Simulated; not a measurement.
**Run report: LaEuSc2Ga15Cu5Bi, single-point calculation (part 1 of 2)**

System: LaEuSc2Ga15Cu5Bi (25 atoms in the cell).
Method: DFT PBE, scalar-relativistic, plane waves, PAW, spin-polarised.

The structure derives from an entry of the Crystallography Open Database. It belongs to a series of runs on one base structure; here: search for the state of the open shells. Figures and captions count atoms from 1; the log counts them from 0 in places.

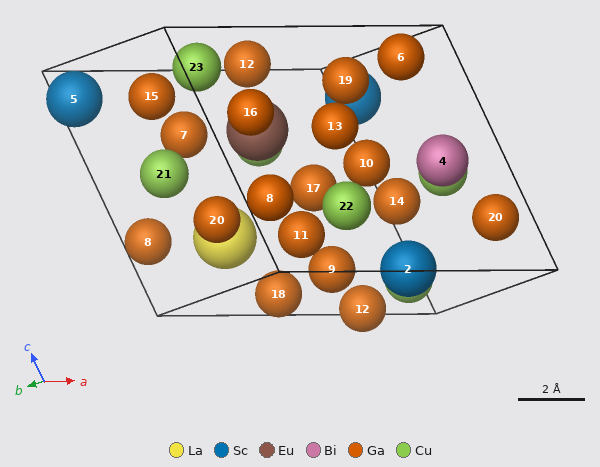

**Figure 1.** The structure as given in the input (spheres-only view of the cell of the calculation, seen at an oblique angle; atoms are numbered from 1 in the order of the input). An atom can appear more than once, as a periodic image.

Key numbers

- outcome: converged
- electrons treated: 355
- free energy: −121558.7437 eV
- Fermi energy: 11.404 eV
- gap on the k-point mesh: 0.07 eV
- net moment of the cell: 6.71 μB
- integrated absolute moment: 7.83 μB
- largest force (length of the vector): 1.235 eV/Å
- hardware: 8 threads of Arm Neoverse V2, 24 GiB of memory available, shared host
- wall time: 8.8 s (CPU time 61 s)
- peak memory: 1.1 GiB

Notes

The k-point mesh is coarse (a preliminary or cheap run), so energies and forces are approximate. The electronic state found may not be the lowest one. The program warns: the state was not tested for a lower one. So coarse a mesh can miss the band edges, so the true gap of this method can be much smaller, or zero. Spin–orbit coupling is left out, which matters for Bi.

Input
```yaml
crystal:
  lattice:
    - [2.0595992413, -6.178797724, 5.471899132]
    - [-6.178797724, -2.0595992413, -5.471899132]
    - [6.178797724, 2.0595992413, -5.471899132]
  atoms:
    - { symbol: La, position: [0.2030074927, 0.6636440155, 0.2596283017] }
    - { symbol: Sc, position: [0.6013605955, 0.262738246, 0.0558381095] }
    - { symbol: Eu, position: [0.3959091081, 0.4598342277, 0.6605153413], spin: 6.0 }
    - { symbol: Bi, position: [0.8003834476, 0.056351437, 0.4590925091] }
    - { symbol: Sc, position: [0.9976095634, 0.8596930605, 0.8616496801] }
    - { symbol: Ga, position: [0.903010663, 0.2065284926, 0.908998745] }
    - { symbol: Ga, position: [0.3035927671, 0.8089439857, 0.703975373] }
    - { symbol: Ga, position: [0.0950735, 0.0048706209, 0.3038285734] }
    - { symbol: Ga, position: [0.5021499541, 0.6065974905, 0.1154873932] }
    - { symbol: Ga, position: [0.7032609505, 0.4060157233, 0.5121632234] }
    - { symbol: Ga, position: [0.2984292446, 0.3059377165, 0.2057292715] }
    - { symbol: Ga, position: [0.7000512648, 0.9082545569, 0.0080295923] }
    - { symbol: Ga, position: [0.5006492306, 0.1080082127, 0.6123193601] }
    - { symbol: Ga, position: [0.9015239175, 0.7086825914, 0.4089922959] }
    - { symbol: Ga, position: [0.0979493865, 0.5057069312, 0.8077559394] }
    - { symbol: Ga, position: [0.1977155477, 0.060925285, 0.6623668284] }
    - { symbol: Ga, position: [0.6022742657, 0.6616000947, 0.4577486062] }
    - { symbol: Ga, position: [0.4002171644, 0.8608481927, 0.0620922936] }
    - { symbol: Ga, position: [0.7948621377, 0.4593944985, 0.8592014907] }
    - { symbol: Ga, position: [0.9975053974, 0.2587021315, 0.2610476591] }
    - { symbol: Cu, position: [0.0043629082, 0.4898637563, 0.489710584] }
    - { symbol: Cu, position: [0.3964817551, 0.0855970708, 0.2832164792] }
    - { symbol: Cu, position: [0.1976947452, 0.2888676899, 0.8878975924] }
    - { symbol: Cu, position: [0.6000128768, 0.8887511515, 0.6866964369] }
    - { symbol: Cu, position: [0.8026434281, 0.6874263878, 0.0899891935] }
basis:
  ecutwfc: 420
kpoints:
  mp_grid: { grid: [1, 1, 1], shift: [0.0, 0.0, 0.0] }
hamiltonian:
  xc: pbe
scf:
  occupations: { method: gaussian, width: 0.05 }
output:
  forces: true
  stress: true
  eigenvalues: true
  populations: true
  hubbard: { sites: [{ species: Eu, l: f }] }
magnetization:
  spin_polarized: true
```

Launched with:
```bash
dft run input.yaml --threads 8 --pin off --max-ram 14336MiB --backend cpu --events-out ev --progress --plain --runs-dir out
```

The program's output
```
Warning: where an SCF of this run starts from atoms to list the orders of its open shells, Eu (site 2, from 0) starts with 6.32 μB on its 4f shell, in the place of the 6.00 μB that the deck gives it: an open f shell starts with all that it can hold by Hund's first rule. To start from spheres of the given moment, type scf.initial_density.shell_occupations: []
La: projections on atomic orbitals take those of the free atom [Kr 4d10] 4f0 5s2 5p6 5d1 6s2, of charge +0.00 (hamiltonian.pseudopotentials.projection_atoms); the dataset's partial waves leave at most 1.9e-5 of an orbital's norm unspanned inside its sphere
Eu: projections on atomic orbitals take those of the free atom [Kr 4d10] 4f7 5s2 5p6 5d0 6s2, of charge +0.00 (hamiltonian.pseudopotentials.projection_atoms); the dataset's partial waves leave at most 1.0e-3 of an orbital's norm unspanned inside its sphere
Engine: dft, aarch64-unknown-linux-gnu
Pseudopotentials: kind: paw
Pseudopotential: La, paw, valence charge 11, recommended cutoff 420 eV (normal), La.paw
Pseudopotential: Sc, paw, valence charge 11, recommended cutoff 420 eV (normal), Sc.paw
Pseudopotential: Eu, paw, valence charge 17, recommended cutoff 420 eV (normal), Eu.paw
Pseudopotential: Bi, paw, valence charge 15, recommended cutoff 420 eV (normal), Bi.paw
Pseudopotential: Ga, paw, valence charge 13, recommended cutoff 420 eV (normal), Ga.paw
Pseudopotential: Cu, paw, valence charge 19, recommended cutoff 420 eV (normal), Cu.paw
Functional definition: PBE
  parameter kappa = 0.804
  parameter beta = 0.06672455060314922
  exchange = pbe_x(kappa = kappa, mu = beta*pi^2/3)
  correlation = pbe_c(beta = beta)
Crystal: 25 atoms, lattice volume = 464.230 Å³
Basis set: ecut = 420 eV, 9047 PW (Γ), exchange–correlation on 120×120×120 points (8 copies of the dense FFT grid, shifted against one another)
Bands: 217, of which v1, the nominal top of the filled ones, is band 178 counted from 1 (177 counted from 0)
Symmetry: 1 space group operations
Space group: P1 (ITA 1), of the structure as read, at distance tolerance 7.7e-5 Å
Magnetic group: BNS 1.1 (UNI 1), of the structure as read, at distance tolerance 7.7e-5 Å
k-points: 1
Non-local potential: La, projectors of the file, l = 0: 3, l = 1: 2, l = 2: 2, l = 3: 3
Non-local potential: Sc, projectors of the file, l = 0: 3, l = 1: 2, l = 2: 3, l = 3: 1
Non-local potential: Eu, projectors of the file, l = 0: 3, l = 1: 2, l = 2: 2, l = 3: 3
Non-local potential: Bi, projectors of the file, l = 0: 2, l = 1: 2, l = 2: 2, l = 3: 2
Non-local potential: Ga, projectors of the file, l = 0: 2, l = 1: 2, l = 2: 3, l = 3: 1
Non-local potential: Cu, projectors of the file, l = 0: 3, l = 1: 2, l = 2: 3, l = 3: 1
PAW form: soft (Blöchl's): semilocal exchange-correlation on the pseudo side does not see the compensation charge
PAW one-centre angular grid: La, 590 points (default); XC on 64 Gauss nodes
PAW one-centre angular grid: Sc, 590 points (default); XC on 64 Gauss nodes
PAW one-centre angular grid: Eu, 590 points (default); XC on 64 Gauss nodes
PAW one-centre angular grid: Bi, 590 points (default); XC on 64 Gauss nodes
PAW one-centre angular grid: Ga, 590 points (default); XC on 64 Gauss nodes
PAW one-centre angular grid: Cu, 590 points (default); XC on 64 Gauss nodes
Initial density: superposition of atomic densities (chi_scale 0.1, normalization cell, long waves kept (reshape's long-wave potential 0.01 eV rms))
Starting moments: Σ|m| = 6 μB on 1 of 25 sites
Initial wavefunctions: pseudopotential atomic-orbital guess
Functional: x = pbe(κ = 0.804, μ = 0.2195149727645171), c = pbe(β = 0.06672455060314922)
SCF iter   1: F=—  HF=-121591.435805 eV  |F-HF|=—  |Δ(HF+E_count)|=         —  Δρ=2.84e-1 (↑2.84e-1 ↓2.83e-1)  dr2=2.07e3  dr2_m=2.40e-1  M=6.754 μB ∫|m|=7.082 μB  β_m=0.30  ethr=3.10e-3  ⟨swp⟩=6.0  Hψ=1424  notcnv=0
Mixer restart at iter 1: flushing history
preconditioner: auto → Kerker (q_TF=auto, 2.609 Å⁻¹)  [metal: Δε(μ)=0.030 eV  Ē_g=12.335 eV  σ=0.050 eV  W_gap=0.33  n_scr=144 (ndim 8)  ℏωp=30.2 eV  f_vac=0.000  D(μ)=53.02/eV (n_scr^D=738)]
spin=Collinear: Kerker preconditioning applied to the charge; magnetization (m = ρ↑ − ρ↓) channel mixes plain (no charge-response kernel on spin).
SCF iter   2: F=—  HF=-121633.652985 eV  |F-HF|=—  |Δ(HF+E_count)|=    4.22e1  Δρ=1.20e-1 (↑1.20e-1 ↓1.20e-1)  dr2=1.78e2  dr2_m=8.07e-2  M=5.723 μB ∫|m|=7.394 μB  β_m=0.26  ethr=3.10e-3  ⟨swp⟩=4.5  Hψ=1393  notcnv=0  defer=58
SCF iter   3: F=—  HF=-121580.136045 eV  |F-HF|=—  |Δ(HF+E_count)|=    5.35e1  Δρ=6.08e-2 (↑6.08e-2 ↓6.08e-2)  dr2=5.98e1  dr2_m=6.96e-2  M=6.004 μB ∫|m|=7.276 μB  β_m=0.39  ethr=3.10e-3  ⟨swp⟩=3.0  Hψ=1000  notcnv=0  defer=59
SCF iter   4: F=—  HF=-121567.322875 eV  |F-HF|=—  |Δ(HF+E_count)|=    1.28e1  Δρ=2.95e-2 (↑2.95e-2 ↓2.93e-2)  dr2=2.01e1  dr2_m=3.93e-2  M=6.201 μB ∫|m|=7.306 μB  β_m=0.69  ethr=3.10e-3  ⟨swp⟩=3.0  Hψ=884  notcnv=0  defer=59
SCF iter   5: F=—  HF=-121563.621163 eV  |F-HF|=—  |Δ(HF+E_count)|=    3.70e0  Δρ=3.96e-2 (↑3.96e-2 ↓3.89e-2)  dr2=2.09e1  dr2_m=7.25e-3  M=6.262 μB ∫|m|=7.572 μB  β_m=0.52  ethr=3.10e-3  ⟨swp⟩=3.0  Hψ=878  notcnv=0  defer=63
SCF iter   6: F=—  HF=-121559.963498 eV  |F-HF|=—  |Δ(HF+E_count)|=    3.66e0  Δρ=2.11e-2 (↑2.11e-2 ↓2.06e-2)  dr2=6.76e0  dr2_m=2.91e-3  M=6.430 μB ∫|m|=7.552 μB  β_m=0.46  ethr=3.10e-3  ⟨swp⟩=2.0  Hψ=871  notcnv=0  defer=63
SCF iter   7: F=—  HF=-121559.319908 eV  |F-HF|=—  |Δ(HF+E_count)|=   6.44e-1  Δρ=1.07e-2 (↑1.07e-2 ↓1.04e-2)  dr2=2.47e0  dr2_m=3.29e-3  M=6.461 μB ∫|m|=7.559 μB  β_m=0.73  ethr=1.90e-3  ⟨swp⟩=2.0  Hψ=583  notcnv=0  defer=63
SCF iter   8: F=—  HF=-121558.984945 eV  |F-HF|=—  |Δ(HF+E_count)|=   3.35e-1  Δρ=9.22e-3 (↑9.22e-3 ↓8.92e-3)  dr2=1.23e0  dr2_m=8.58e-4  M=6.590 μB ∫|m|=7.630 μB  β_m=0.51  ethr=6.95e-4  ⟨swp⟩=3.0  Hψ=761  notcnv=0  defer=63
SCF iter   9: F=—  HF=-121558.767781 eV  |F-HF|=—  |Δ(HF+E_count)|=   2.17e-1  Δρ=2.62e-3 (↑2.62e-3 ↓2.55e-3)  dr2=1.48e-1  dr2_m=4.72e-4  M=6.609 μB ∫|m|=7.663 μB  β_m=0.59  ethr=3.46e-4  ⟨swp⟩=2.0  Hψ=795  notcnv=0  defer=63
SCF iter  10: F=—  HF=-121558.751221 eV  |F-HF|=—  |Δ(HF+E_count)|=   1.66e-2  Δρ=2.35e-3 (↑2.35e-3 ↓2.28e-3)  dr2=7.12e-2  dr2_m=6.09e-5  M=6.649 μB ∫|m|=7.703 μB  β_m=0.80  ethr=4.17e-5  ⟨swp⟩=2.0  Hψ=759  notcnv=0  defer=63
preconditioner: auto → Resta (q_TF=auto, 2.609 Å⁻¹)  ε∞=6.0  [insulator: Δε(μ)=0.063 eV  Ē_g=13.444 eV  σ=0.050 eV  W_gap=0.62  n_scr=144 (ndim 8)  ℏωp=30.2 eV  f_vac=0.000  D(μ)=17.68/eV (n_scr^D=144)  ε∞_Penn≈6.0]
spin=Collinear: Resta preconditioning applied to the charge; magnetization (m = ρ↑ − ρ↓) channel mixes plain (no charge-response kernel on spin).
SCF iter  11: F=—  HF=-121558.747703 eV  |F-HF|=—  |Δ(HF+E_count)|=   3.52e-3  Δρ=1.20e-3 (↑1.20e-3 ↓1.20e-3)  dr2=2.66e-2  dr2_m=3.17e-5  M=6.654 μB ∫|m|=7.714 μB  β_m=0.60  ethr=2.01e-5  ⟨swp⟩=2.0  Hψ=823  notcnv=0  defer=63
SCF iter  12: F=—  HF=-121558.744588 eV  |F-HF|=—  |Δ(HF+E_count)|=   3.11e-3  Δρ=6.68e-4 (↑6.68e-4 ↓6.36e-4)  dr2=7.29e-3  dr2_m=1.85e-5  M=6.658 μB ∫|m|=7.717 μB  β_m=0.50  ethr=7.50e-6  ⟨swp⟩=2.0  Hψ=793  notcnv=0  defer=63
SCF iter  13: F=—  HF=-121558.743674 eV  |F-HF|=—  |Δ(HF+E_count)|=   9.14e-4  Δρ=2.21e-4 (↑2.21e-4 ↓1.84e-4)  dr2=5.56e-4  dr2_m=1.84e-5  M=6.665 μB ∫|m|=7.725 μB  β_m=0.68  ethr=2.05e-6  ⟨swp⟩=2.0  Hψ=742  notcnv=0  defer=63
SCF iter  14: F=—  HF=-121558.743829 eV  |F-HF|=—  |Δ(HF+E_count)|=   1.55e-4  Δρ=1.39e-4 (↑1.38e-4 ↓1.39e-4)  dr2=3.15e-4  dr2_m=1.01e-5  M=6.670 μB ∫|m|=7.734 μB  β_m=0.68  ethr=1.56e-7  ⟨swp⟩=2.0  Hψ=789  notcnv=0  defer=63
SCF iter  15: F=—  HF=-121558.743889 eV  |F-HF|=—  |Δ(HF+E_count)|=   6.03e-5  Δρ=1.37e-4 (↑1.37e-4 ↓1.22e-4)  dr2=3.02e-4  dr2_m=6.36e-6  M=6.678 μB ∫|m|=7.740 μB  β_m=0.55  ethr=8.87e-8  ⟨swp⟩=2.0  Hψ=789  notcnv=0  defer=63
SCF iter  16: F=—  HF=-121558.743877 eV  |F-HF|=—  |Δ(HF+E_count)|=   1.19e-5  Δρ=6.72e-5 (↑6.72e-5 ↓6.71e-5)  dr2=5.42e-5  dr2_m=4.62e-6  M=6.680 μB ∫|m|=7.744 μB  β_m=0.56  ethr=8.51e-8  ⟨swp⟩=2.0  Hψ=809  notcnv=0  defer=63
SCF iter  17: F=—  HF=-121558.743684 eV  |F-HF|=—  |Δ(HF+E_count)|=   1.93e-4  Δρ=4.89e-5 (↑4.74e-5 ↓4.89e-5)  dr2=3.51e-5  dr2_m=3.26e-6  M=6.683 μB ∫|m|=7.748 μB  β_m=0.52  ethr=1.53e-8  ⟨swp⟩=2.0  Hψ=790  notcnv=0  defer=63
SCF iter  18: F=—  HF=-121558.743696 eV  |F-HF|=—  |Δ(HF+E_count)|=   1.22e-5  Δρ=3.48e-5 (↑3.01e-5 ↓3.48e-5)  dr2=7.70e-6  dr2_m=2.33e-6  M=6.688 μB ∫|m|=7.753 μB  β_m=0.60  ethr=9.88e-9  ⟨swp⟩=2.0  Hψ=745  notcnv=0  defer=63
SCF iter  19: F=—  HF=-121558.743709 eV  |F-HF|=—  |Δ(HF+E_count)|=   1.25e-5  Δρ=2.98e-5 (↑2.98e-5 ↓2.50e-5)  dr2=6.01e-6  dr2_m=1.39e-6  M=6.694 μB ∫|m|=7.759 μB  β_m=0.64  ethr=2.17e-9  ⟨swp⟩=2.0  Hψ=790  notcnv=0  defer=63
SCF iter  20: F=—  HF=-121558.743717 eV  |F-HF|=—  |Δ(HF+E_count)|=   8.25e-6  Δρ=2.59e-5 (↑2.59e-5 ↓2.00e-5)  dr2=6.54e-6  dr2_m=7.48e-7  M=6.699 μB ∫|m|=7.765 μB  β_m=0.58  ethr=1.69e-9  ⟨swp⟩=2.0  Hψ=784  notcnv=0  defer=63
SCF iter  21: F=—  HF=-121558.743722 eV  |F-HF|=—  |Δ(HF+E_count)|=   5.42e-6  Δρ=2.57e-5 (↑2.31e-5 ↓2.57e-5)  dr2=7.77e-6  dr2_m=3.32e-7  M=6.705 μB ∫|m|=7.770 μB  β_m=0.46  ethr=1.69e-9  ⟨swp⟩=2.0  Hψ=792  notcnv=0  defer=63
SCF iter  22: F=—  HF=-121558.743724 eV  |F-HF|=—  |Δ(HF+E_count)|=   1.30e-6  Δρ=1.64e-5 (↑1.64e-5 ↓1.56e-5)  dr2=3.10e-6  dr2_m=1.81e-7  M=6.707 μB ∫|m|=7.773 μB  β_m=0.40  ethr=1.69e-9  ⟨swp⟩=2.0  Hψ=784  notcnv=0  defer=63
SCF iter  23: F=—  HF=-121558.743725 eV  |F-HF|=—  |Δ(HF+E_count)|=   7.85e-7  Δρ=7.23e-6 (↑7.23e-6 ↓6.02e-6)  dr2=4.64e-7  dr2_m=9.54e-8  M=6.710 μB ∫|m|=7.775 μB  β_m=0.63  ethr=8.74e-10  ⟨swp⟩=2.0  Hψ=742  notcnv=0  defer=63
SCF iter  24: F=—  HF=-121558.743725 eV  |F-HF|=—  |Δ(HF+E_count)|=   8.24e-7  Δρ=9.74e-6 (↑9.27e-6 ↓9.74e-6)  dr2=1.20e-6  dr2_m=4.62e-8  M=6.711 μB ∫|m|=7.776 μB  β_m=0.58  ethr=1.31e-10  ⟨swp⟩=2.0  Hψ=790  notcnv=0  defer=63  recentre
SCF iter  25: F=—  HF=-121558.743726 eV  |F-HF|=—  |Δ(HF+E_count)|=   3.22e-7  Δρ=5.05e-6 (↑5.05e-6 ↓4.33e-6)  dr2=2.77e-7  dr2_m=1.59e-8  M=6.712 μB ∫|m|=7.778 μB  β_m=0.48  ethr=1.31e-10  ⟨swp⟩=2.0  Hψ=791  notcnv=0  defer=63
SCF iter  26: F=—  HF=-121558.743726 eV  |F-HF|=—  |Δ(HF+E_count)|=   5.69e-8  Δρ=2.58e-6 (↑2.41e-6 ↓2.58e-6)  dr2=6.56e-8  dr2_m=8.90e-9  M=6.713 μB ∫|m|=7.778 μB  β_m=0.46  ethr=7.81e-11  ⟨swp⟩=2.0  Hψ=782  notcnv=0  defer=63
SCF iter  27: F=-121558.743726 eV  HF=-121558.743726 eV  |F-HF|=6.59e-8  |Δ(HF+E_count)|=   2.94e-8  Δρ=3.43e-6 (↑3.43e-6 ↓1.78e-6)  dr2=8.49e-8  dr2_m=1.43e-8  M=6.713 μB ∫|m|=7.778 μB  ethr=1.85e-11  ⟨swp⟩=10.5  Hψ=1979  notcnv=0
SCF 1 converged in 27 iterations: F = -121558.743726 eV  dr2 = 8.49e-8
  greatest PAW one-centre occupation: 1.000 electrons in one spin orbital (limit 2), on the Cu atom at site 21 (counted from 0), in its partial waves of l = 0
```

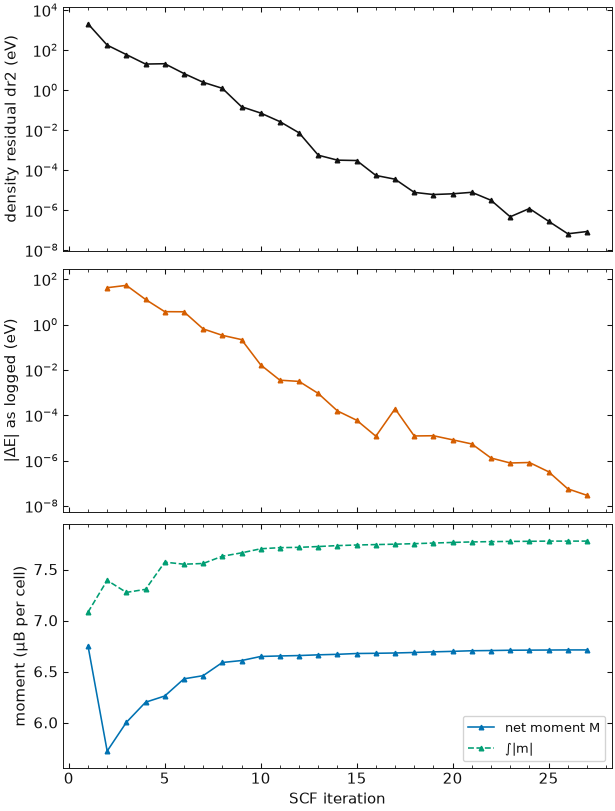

**Figure 2.** Convergence of the self-consistent field: density residual dr2, size of the energy change and magnetic moment against the SCF iteration. The residual comes down, with one marked jump up, by a factor of about 2.5, at step 24. The net moment goes from 6.8 to 6.7 μB per cell.
